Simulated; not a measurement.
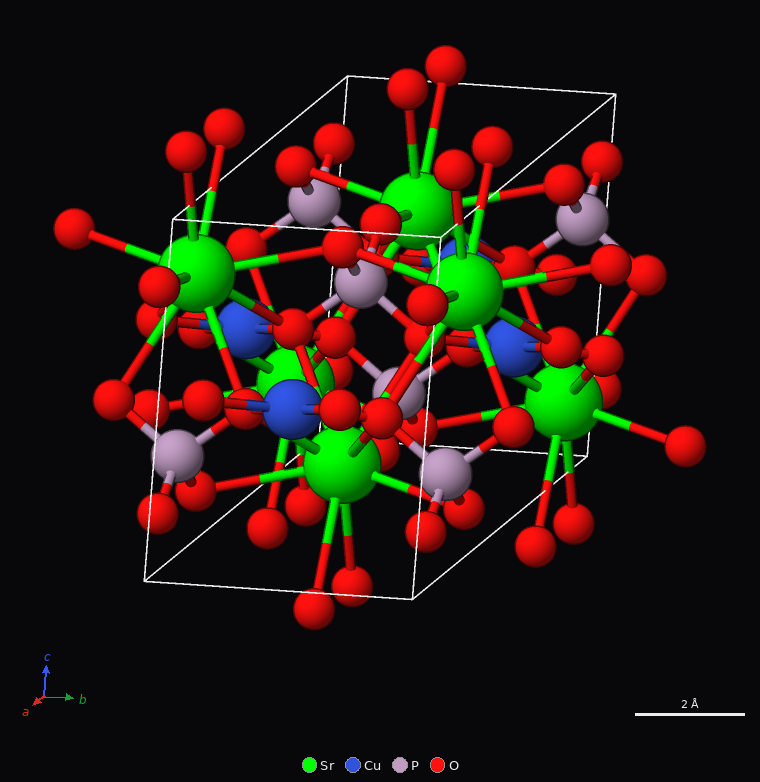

Fig. 1: The input geometry (ball-and-stick view of the cell 2 times as large as that of the calculation, set on its symmetry axes, seen slightly off an axis; bonded neighbours outside the cell are drawn too).

# Sr2CuP2O8: geometry relaxation (part 1 of 3)

Sr2CuP2O8 (C2/m, 13 atoms in the cell), computed with DFT r2SCAN, scalar-relativistic, plane waves, PAW, spin-polarised.

The structure derives from a Materials Project entry. Figures and captions count atoms from 1; the log counts them from 0 in places.

Input file
```yaml
crystal:
  lattice:
    - [5.8239299605, -2.56712693, -0.005562828]
    - [5.8239299605, 2.56712693, -0.005562828]
    - [-1.888736769, 0.0, 6.4171313748]
  atoms:
    - { symbol: Sr, position: [0.1702458785, 0.1702458785, 0.2171239089] }
    - { symbol: Sr, position: [0.8297541215, 0.8297541215, 0.7828760911] }
    - { symbol: Cu, position: [0.5, 0.5, 0.5], spin: 1.0 }
    - { symbol: P, position: [0.8571479238, 0.8571479238, 0.2896916246] }
    - { symbol: P, position: [0.1428520762, 0.1428520762, 0.7103083754] }
    - { symbol: O, position: [0.8853576313, 0.3760256922, 0.5635101308] }
    - { symbol: O, position: [0.6239743078, 0.1146423687, 0.4364898692] }
    - { symbol: O, position: [0.1146423687, 0.6239743078, 0.4364898692] }
    - { symbol: O, position: [0.3760256922, 0.8853576313, 0.5635101308] }
    - { symbol: O, position: [0.7279478352, 0.7279478352, 0.1421978777] }
    - { symbol: O, position: [0.0502982485, 0.0502982485, 0.8332786038] }
    - { symbol: O, position: [0.9497017515, 0.9497017515, 0.1667213962] }
    - { symbol: O, position: [0.2720521648, 0.2720521648, 0.8578021223] }
basis:
  ecutwfc: 500
  ecutrho_ratio: 4
kpoints:
  mp_grid: { grid: [6, 6, 4] }
hamiltonian:
  xc: r2scan
scf:
  occupations: { method: gaussian, width: 0.05 }
output:
  forces: true
  stress: true
  eigenvalues: true
  populations: true
magnetization:
  spin_polarized: true
relax:
  f_tol: 0.02
  max_steps: 40
  cell: { stress_tol: 0.2, fix: [volume] }
```

Run as:
```bash
dft run input.yaml --threads 8 --pin off --max-ram 22528MiB --backend cpu --events-out ev --progress --plain --runs-dir out
```

The program's output
```
Engine: dft, x86_64-unknown-linux-gnu
Pseudopotentials: kind: paw
Pseudopotential: Sr, paw, valence charge 10, recommended cutoff 500 eV (meta_gga), Sr.paw
Pseudopotential: Cu, paw, valence charge 19, recommended cutoff 500 eV (meta_gga), Cu.paw
Pseudopotential: P, paw, valence charge 5, recommended cutoff 500 eV (meta_gga), P.paw
Pseudopotential: O, paw, valence charge 6, recommended cutoff 500 eV (meta_gga), O.paw
Functional definition: r2SCAN
  parameter k0 = 0.174
  parameter k1 = 0.065
  parameter a1 = 4.9479
  exchange = r2scan_x(k0 = k0, k1 = k1, a1 = a1)
  correlation = r2scan_c
Crystal: 13 atoms, lattice volume = 191.828 Å³
Basis set: ecut = 500 eV, 4905 PW (Γ), exchange–correlation on 192×192×200 points (64 copies of the dense FFT grid, shifted against one another)
Bands: 62, of which v1, the nominal top of the filled ones, is band 49 counted from 1 (48 counted from 0)
Symmetry: 4 space group operations
Space group: C2/m (ITA 12), of the structure as read, at distance tolerance 5.8e-5 Å
Magnetic group: BNS 12.58 (UNI 65), of the structure as read, at distance tolerance 5.8e-5 Å
k-points: 47 of 144
Non-local potential: Sr, projectors of the file, l = 0: 3, l = 1: 2, l = 2: 2
Non-local potential: Cu, projectors of the file, l = 0: 3, l = 1: 2, l = 2: 3, l = 3: 1
Non-local potential: P, projectors of the file, l = 0: 2, l = 1: 2, l = 2: 2
Non-local potential: O, projectors of the file, l = 0: 2, l = 1: 2, l = 2: 1
PAW form: soft (Blöchl's): semilocal exchange-correlation on the pseudo side does not see the compensation charge
PAW frozen core: Sr, regenerated for the run's functional (the file was generated under x = pbe(κ = 0.804, μ = 0.2195149727645171), c = pbe(β = 0.06672455060314922))
PAW frozen core: Cu, regenerated for the run's functional (the file was generated under x = pbe(κ = 0.804, μ = 0.2195149727645171), c = pbe(β = 0.06672455060314922))
PAW frozen core: P, regenerated for the run's functional (the file was generated under x = pbe(κ = 0.804, μ = 0.2195149727645171), c = pbe(β = 0.06672455060314922))
PAW frozen core: O, regenerated for the run's functional (the file was generated under x = pbe(κ = 0.804, μ = 0.2195149727645171), c = pbe(β = 0.06672455060314922))
PAW one-centre angular grid: Sr, 302 points (default); XC on 160 Gauss nodes
PAW one-centre angular grid: Cu, 590 points (default); XC on 160 Gauss nodes
PAW one-centre angular grid: P, 302 points (default); XC on 160 Gauss nodes
PAW one-centre angular grid: O, 302 points (default); XC on 160 Gauss nodes
Initial density: superposition of atomic densities (chi_scale 0.1, normalization cell, long waves kept (reshape's long-wave potential 0.03 eV rms))
Starting moments: Σ|m| = 1 μB on 1 of 13 sites
Initial wavefunctions: pseudopotential atomic-orbital guess
Functional: x = r2scan, c = r2scan; τ floored in thin density (d = 2e-4 eV/Å³)
SCF iter   1: F=—  HF=-19825.020731 eV  |F-HF|=—  |Δ(HF+E_count)|=         —  Δρ=5.02e-2 (↑3.52e-2 ↓5.02e-2)  dr2=1.35e1  dr2_τ=3.53e-1  dr2_m=6.16e-1  M=0.821 μB ∫|m|=0.865 μB  β_m=0.30  ethr=3.10e-3  ⟨swp⟩=10.5  Hψ=34865  notcnv=0  defer=45
preconditioner: auto → Kerker (q_TF=auto, 2.435 Å⁻¹)  [metal: Δε(μ)=0.002 eV  Ē_g=15.505 eV  σ=0.050 eV  W_gap=0.02  n_scr=40 (ndim 8)  ℏωp=24.7 eV  f_vac=0.061  D(μ)=2.79/eV (n_scr^D=14)]
spin=Collinear: Kerker preconditioning applied to the charge; magnetization (m = ρ↑ − ρ↓) channel mixes plain (no charge-response kernel on spin).
SCF iter   2: F=—  HF=-19823.604476 eV  |F-HF|=—  |Δ(HF+E_count)|=    1.42e0  Δρ=2.86e-2 (↑2.59e-2 ↓2.86e-2)  dr2=7.15e0  dr2_τ=3.75e-2  dr2_m=1.17e-1  M=1.000 μB ∫|m|=1.067 μB  β_m=0.30  ethr=3.10e-3  ⟨swp⟩=3.1  Hψ=11575  notcnv=0  defer=615  κ⁻¹=1.0e0(r=1)
preconditioner: auto → Resta (q_TF=auto, 2.435 Å⁻¹)  ε∞=3.6  [insulator: Δε(μ)=0.283 eV  Ē_g=15.428 eV  σ=0.050 eV  W_gap=1.00  n_scr=40 (ndim 8)  ℏωp=24.7 eV  f_vac=0.065  D(μ)=0.00/eV (n_scr^D=0)  ε∞_Penn≈3.6]
spin=Collinear: Resta preconditioning applied to the charge; magnetization (m = ρ↑ − ρ↓) channel mixes plain (no charge-response kernel on spin).
SCF iter   3: F=—  HF=-19822.755242 eV  |F-HF|=—  |Δ(HF+E_count)|=   8.49e-1  Δρ=1.78e-2 (↑1.50e-2 ↓1.78e-2)  dr2=2.54e0  dr2_τ=2.23e-2  dr2_m=6.31e-2  M=1.000 μB ∫|m|=1.078 μB  β_m=0.30  ethr=3.10e-3  ⟨swp⟩=3.8  Hψ=9500  notcnv=0  defer=612  κ⁻¹=3.7e-1(r=2)
SCF iter   4: F=—  HF=-19822.429990 eV  |F-HF|=—  |Δ(HF+E_count)|=   3.25e-1  Δρ=9.03e-3 (↑7.78e-3 ↓9.03e-3)  dr2=4.52e-1  dr2_τ=1.32e-2  dr2_m=3.10e-2  M=1.000 μB ∫|m|=1.097 μB  β_m=0.30  ethr=2.62e-3  ⟨swp⟩=4.1  Hψ=11308  notcnv=0  defer=637  κ⁻¹=3.2e-2(r=3)
SCF iter   5: F=—  HF=-19822.437430 eV  |F-HF|=—  |Δ(HF+E_count)|=   7.44e-3  Δρ=4.96e-3 (↑4.70e-3 ↓4.96e-3)  dr2=1.18e-1  dr2_τ=2.81e-3  dr2_m=1.76e-2  M=1.000 μB ∫|m|=1.106 μB  β_m=1.00  ethr=4.66e-4  ⟨swp⟩=4.7  Hψ=10412  notcnv=0  defer=635  κ⁻¹=1.1e-3(r=4)
SCF iter   6: F=—  HF=-19822.453690 eV  |F-HF|=—  |Δ(HF+E_count)|=   1.63e-2  Δρ=2.75e-3 (↑1.72e-3 ↓2.75e-3)  dr2=2.84e-2  dr2_τ=4.21e-4  dr2_m=1.37e-3  M=1.000 μB ∫|m|=1.132 μB  β_m=0.30  ethr=1.22e-4  ⟨swp⟩=4.2  Hψ=11129  notcnv=0  defer=635  κ⁻¹=1.7e-4(r=5)
SCF iter   7: F=—  HF=-19822.465850 eV  |F-HF|=—  |Δ(HF+E_count)|=   1.22e-2  Δρ=9.96e-4 (↑6.69e-4 ↓9.96e-4)  dr2=3.66e-3  dr2_τ=2.13e-4  dr2_m=3.43e-4  M=1.000 μB ∫|m|=1.135 μB  β_m=1.00  ethr=2.92e-5  ⟨swp⟩=2.9  Hψ=10793  notcnv=0  defer=656  κ⁻¹=7.3e-5(r=6)
SCF iter   8: F=—  HF=-19822.474319 eV  |F-HF|=—  |Δ(HF+E_count)|=   8.47e-3  Δρ=4.96e-4 (↑4.96e-4 ↓4.94e-4)  dr2=1.50e-3  dr2_τ=1.71e-5  dr2_m=2.72e-5  M=1.000 μB ∫|m|=1.143 μB  β_m=1.00  ethr=3.77e-6  ⟨swp⟩=2.1  Hψ=9884  notcnv=0  defer=656  κ⁻¹=1.3e-5(r=7)
SCF iter   9: F=—  HF=-19822.477778 eV  |F-HF|=—  |Δ(HF+E_count)|=   3.46e-3  Δρ=6.82e-4 (↑2.65e-4 ↓6.82e-4)  dr2=9.42e-4  dr2_τ=1.40e-5  dr2_m=1.22e-4  M=1.000 μB ∫|m|=1.146 μB  β_m=1.00  ethr=1.54e-6  ⟨swp⟩=2.0  Hψ=9438  notcnv=0  defer=656  κ⁻¹=3.0e-6(r=8)
SCF iter  10: F=—  HF=-19822.479532 eV  |F-HF|=—  |Δ(HF+E_count)|=   1.75e-3  Δρ=2.33e-4 (↑1.70e-4 ↓2.33e-4)  dr2=2.54e-4  dr2_τ=2.91e-6  dr2_m=2.21e-6  M=1.000 μB ∫|m|=1.146 μB  β_m=1.00  ethr=9.71e-7  ⟨swp⟩=2.0  Hψ=8982  notcnv=0  defer=656  κ⁻¹=1.3e-6(r=8)
SCF iter  11: F=—  HF=-19822.480660 eV  |F-HF|=—  |Δ(HF+E_count)|=   1.13e-3  Δρ=2.64e-4 (↑1.77e-4 ↓2.64e-4)  dr2=3.12e-4  dr2_τ=8.71e-7  dr2_m=3.67e-6  M=1.000 μB ∫|m|=1.146 μB  β_m=1.00  ethr=2.61e-7  ⟨swp⟩=2.0  Hψ=8698  notcnv=0  defer=656  κ⁻¹=3.6e-7(r=8)
SCF iter  12: F=—  HF=-19822.481218 eV  |F-HF|=—  |Δ(HF+E_count)|=   5.58e-4  Δρ=1.27e-4 (↑1.27e-4 ↓1.27e-4)  dr2=1.22e-4  dr2_τ=4.73e-7  dr2_m=9.31e-8  M=1.000 μB ∫|m|=1.146 μB  β_m=1.00  ethr=2.61e-7  ⟨swp⟩=2.0  Hψ=7095  notcnv=0  defer=656  κ⁻¹=2.2e-6(r=8)
SCF iter  13: F=—  HF=-19822.481522 eV  |F-HF|=—  |Δ(HF+E_count)|=   3.03e-4  Δρ=5.51e-5 (↑2.87e-5 ↓5.51e-5)  dr2=3.31e-6  dr2_τ=1.60e-7  dr2_m=1.91e-6  M=1.000 μB ∫|m|=1.146 μB  β_m=1.20  ethr=1.26e-7  ⟨swp⟩=2.3  Hψ=9880  notcnv=0  defer=656
Mixer restart at iter 13: flushing history
spin-set hold released at iteration 13 (site moments contracting): the magnetisation degrees of freedom join the quasi-Newton model from the next iteration; the mixer history was flushed
SCF iter  14: F=—  HF=-19822.481823 eV  |F-HF|=—  |Δ(HF+E_count)|=   3.01e-4  Δρ=6.36e-5 (↑1.61e-5 ↓6.36e-5)  dr2=8.95e-6  dr2_τ=6.13e-8  dr2_m=1.67e-6  M=1.000 μB ∫|m|=1.146 μB  β_m=1.20  ethr=3.41e-9  ⟨swp⟩=3.0  Hψ=10785  notcnv=0  defer=656  κ⁻¹=1.0e0(r=1)
SCF iter  15: F=—  HF=-19822.481851 eV  |F-HF|=—  |Δ(HF+E_count)|=   2.80e-5  Δρ=5.07e-5 (↑1.65e-5 ↓5.07e-5)  dr2=7.83e-6  dr2_τ=4.31e-8  dr2_m=7.56e-7  M=1.000 μB ∫|m|=1.146 μB  β_m=1.20  ethr=3.41e-9  ⟨swp⟩=2.0  Hψ=8450  notcnv=0  defer=656  κ⁻¹=3.9e-3(r=2)
SCF iter  16: F=—  HF=-19822.481855 eV  |F-HF|=—  |Δ(HF+E_count)|=   3.69e-6  Δρ=5.02e-5 (↑1.64e-5 ↓5.02e-5)  dr2=7.73e-6  dr2_τ=4.20e-8  dr2_m=7.40e-7  M=1.000 μB ∫|m|=1.146 μB  β_m=1.20  ethr=3.41e-9  ⟨swp⟩=1.2  Hψ=5200  notcnv=0  defer=656  κ⁻¹=9.3e-6(r=3)
SCF iter  17: F=—  HF=-19822.481992 eV  |F-HF|=—  |Δ(HF+E_count)|=   1.37e-4  Δρ=1.21e-5 (↑1.21e-5 ↓1.08e-5)  dr2=5.19e-7  dr2_τ=5.87e-9  dr2_m=5.10e-8  M=1.000 μB ∫|m|=1.146 μB  β_m=1.20  ethr=3.41e-9  ⟨swp⟩=3.3  Hψ=10971  notcnv=0  defer=656  κ⁻¹=1.9e-6(r=4)
SCF iter  18: F=—  HF=-19822.481992 eV  |F-HF|=—  |Δ(HF+E_count)|=   7.53e-7  Δρ=6.28e-6 (↑5.78e-6 ↓6.28e-6)  dr2=3.16e-7  dr2_τ=1.98e-9  dr2_m=2.13e-9  M=1.000 μB ∫|m|=1.146 μB  β_m=1.20  ethr=5.35e-10  ⟨swp⟩=2.2  Hψ=9823  notcnv=0  defer=656  κ⁻¹=1.8e-6(r=5)
SCF iter  19: F=—  HF=-19822.481992 eV  |F-HF|=—  |Δ(HF+E_count)|=   5.54e-7  Δρ=5.21e-6 (↑2.24e-6 ↓5.21e-6)  dr2=5.48e-8  dr2_τ=8.20e-10  dr2_m=1.04e-8  M=1.000 μB ∫|m|=1.146 μB  β_m=1.20  ethr=1.03e-10  ⟨swp⟩=18.4  Hψ=39449  notcnv=0  κ⁻¹=8.9e-7(r=6)
SCF iter  20: F=—  HF=-19822.481992 eV  |F-HF|=—  |Δ(HF+E_count)|=   4.89e-7  Δρ=4.83e-6 (↑2.03e-6 ↓4.83e-6)  dr2=6.57e-8  dr2_τ=1.71e-10  dr2_m=3.87e-9  M=1.000 μB ∫|m|=1.146 μB  β_m=1.20  ethr=5.65e-11  ⟨swp⟩=4.6  Hψ=18220  notcnv=0  κ⁻¹=8.9e-7(r=7)
SCF iter  21: F=-19822.481993 eV  HF=-19822.481993 eV  |F-HF|=1.85e-8  |Δ(HF+E_count)|=   1.75e-7  Δρ=2.29e-6 (↑1.10e-6 ↓2.29e-6)  dr2=1.79e-8  dr2_τ=5.10e-11  dr2_m=8.47e-10  M=1.000 μB ∫|m|=1.146 μB  ethr=5.65e-11  ⟨swp⟩=4.7  Hψ=17915  notcnv=0
SCF 1 converged in 21 iterations: F = -19822.481993 eV  dr2 = 1.79e-8
  greatest PAW one-centre occupation: 1.000 electrons in one spin orbital (limit 2), on the Cu atom at site 2 (counted from 0), in its partial waves of l = 0
relax step   1: F+E_penalty+E_count = -19822.48199256 eV  Δ(F+E_penalty+E_count) = +0.000e0 eV  max|allowed force component| = 5.410e-1 eV/Å  Δτ_max = 0.0000 Å  P = -4.346 GPa  Ω = 191.828 Å³  fix = [volume]  reactions: volume -4.346 GPa  (21 SCF iters, dr2 threshold 1.00e-7 eV, accepted)
Initial density: handed on by an earlier stage of this run
Starting moments: Σ|m| = 1 μB on 1 of 13 sites; this step starts from the density that it was given
Initial wavefunctions: those handed on with the density
iter 1 solved again at ethr=1.51e-5 eV; its pass at ethr=3.10e-3 eV (dr2=1.47e-2 eV) is discarded
```

Timing: the r2SCAN fixed-volume relaxation behind this (13 atoms in its input) took 2.9 min of wall time on 8 threads of Intel Xeon at 2.1 GHz (Emerald Rapids), with a peak memory of 2.2 GiB. The host was shared, so the time is rough. The program was a development build.
